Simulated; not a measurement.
## Single-point calculation, with input and output: C3H10Si2

C3H10Si2, computed with RKS PBE-QIDH/def2-mTZVP.

Some settings of this run were made unusual or wrong on purpose. The geometry comes from this level: PBE0-D4/def2-TZVP.

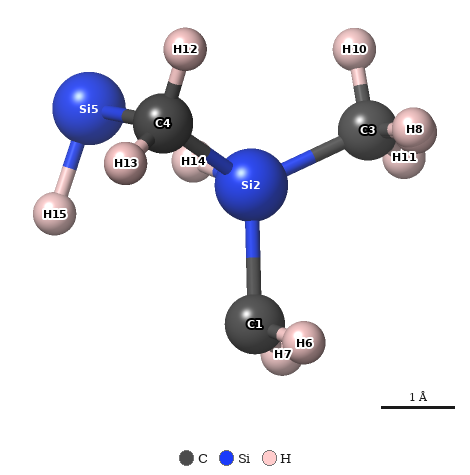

**Figure 1.** The input geometry (ball-and-stick view, seen on its broad side; atoms are numbered from 1 in the order of the input).

**Input file**
```yaml
crystal:
  periodic: [false, false, false]
  atoms:
    - {symbol: C, position_ang: [-1.663419, 0.024431, 0.855270]}
    - {symbol: Si, position_ang: [0.071975, -0.116025, 0.025315]}
    - {symbol: C, position_ang: [1.019095, -1.586371, 0.538411]}
    - {symbol: C, position_ang: [0.929653, 1.472837, -0.365193]}
    - {symbol: Si, position_ang: [0.368945, 1.062471, -2.226880]}
    - {symbol: H, position_ang: [-1.496816, 0.098767, 1.934310]}
    - {symbol: H, position_ang: [-2.239940, -0.837706, 0.664710]}
    - {symbol: H, position_ang: [1.461110, -1.422845, 1.550160]}
    - {symbol: H, position_ang: [1.411110, -1.472845, 1.550160]}
    - {symbol: H, position_ang: [1.953862, -1.638678, -0.134254]}
    - {symbol: H, position_ang: [0.516020, -2.517909, 0.428288]}
    - {symbol: H, position_ang: [2.031545, 1.381060, -0.372699]}
    - {symbol: H, position_ang: [0.531732, 2.386572, 0.001983]}
    - {symbol: H, position_ang: [-0.239792, -0.518157, -1.571441]}
    - {symbol: H, position_ang: [-1.077336, 1.504831, -1.969175]}
basis:
  gaussian: {orbitals: def2-mTZVP}
hamiltonian: {xc: {name: PBE-QIDH}}
```

Machine: 4 threads of Intel Xeon, 15 GiB of memory available, shared host.

Launch command:
```bash
dft run in.yaml --threads 4 --pin off --events-out ev --progress --plain --max-ram 10444MiB
```

**The program's output**
```
Functional definition: PBE-QIDH
  name "PBE-QIDH"
  cite "Brémond, Sancho-García, Pérez-Jiménez & Adamo, J. Chem. Phys. 141, 031101 (2014) doi:10.1063/1.4890314"
  cite "Perdew, Burke & Ernzerhof, Phys. Rev. Lett. 77, 3865 (1996) doi:10.1103/PhysRevLett.77.3865"
  parameter a = 3^(-1/3)
  parameter c = 1/3
  exchange = (1 - a)*pbe_x + a*exact_x
  correlation = (1 - c)*pbe_c + c*(mp2_os + mp2_ss)
1247 factors; integrals over basis functions are off by at most 1.2e-3 eV
mean field evaluation 1: about -18827.5408 eV, gradient 5.6e1 eV
mean field evaluation 2: about -18827.5631 eV, gradient 5.6e1 eV
mean field evaluation 4: about -18833.8502 eV, gradient 2.7e1 eV
mean field evaluation 8: about -18836.1872 eV, gradient 4.7e-1 eV
mean field evaluation 16: about -18836.1922 eV, gradient 6.9e-4 eV
mean field -18836.19216445 eV, -692.2172944141 hartree, gradient 7.6e-6 eV, S^2 0.000000; 1 other end points of the search recorded, 0 dependent functions left out
13 core orbitals not correlated: weight in the atoms' cores, before any rotation towards them, 1.000 or more for the frozen orbitals, at most 0.000 for the correlated occupied ones
reference -18836.19217935 eV, -692.2172949613 hartree; 15, 15 occupied and 103, 103 virtual orbitals, 1247 factors
second order -18.35188655 eV of doubles, -0.00000000 eV of singles
Total energy: -18842.30947486 eV, -692.4421014251 hartree
```

**What the run reported**

```tsv
quantity	value
outcome	converged
total energy	−18842.3095 eV
mean-field energy	−18836.1922 eV
SCF solution under orbital rotations	stable
wall time	1.9 s (CPU time 6.9 s)
peak memory	0.69 GiB
```

**What went wrong**

A setting was made wrong on purpose: two atoms are placed far too close. The run converged all the same; its numbers are those of the faulty input and shouldn't be used.
